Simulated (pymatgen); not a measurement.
# Site occupancy in a powder pattern: As for N in Ta₂N

Ta₂N (space group P3̄1m, No. 162); a = 5.297 Å and c = 4.939 Å (computed by DFT). Kinematic patterns for neutrons of 1.494 Å, with 50 % of the N atoms replaced at random by As. Each pattern is scaled to its strongest line.

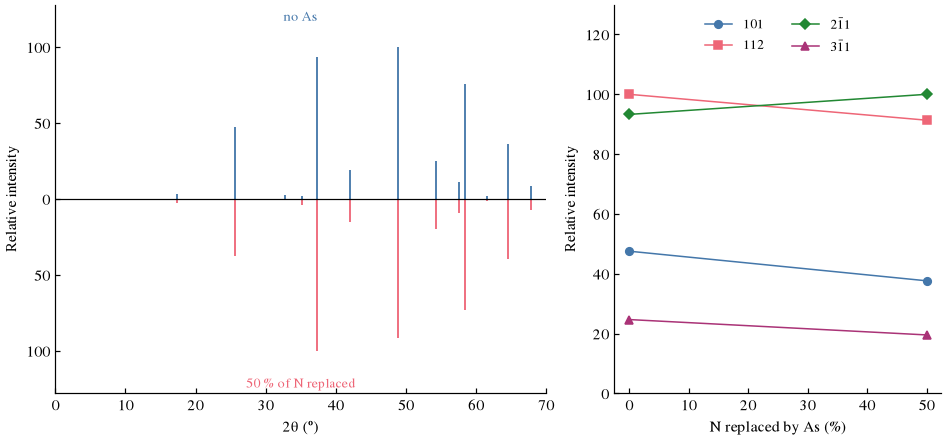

(101) at 25.68° changes most, from 48 % of the strongest line to 38 %. For neutrons N has a scattering length of 9.4 fm and As one of 6.6 fm, so the site's average goes to 8.0 fm. The cell was kept fixed, so the lines stay where they are; in a real solid solution the lattice constants would change too and shift them. The run says nothing on whether this crystal structure is the stable one.

Measured cost: 1.2 s on 1 thread of Arm Neoverse V2, shared host (pymatgen, neutron powder pattern, Ta2N).
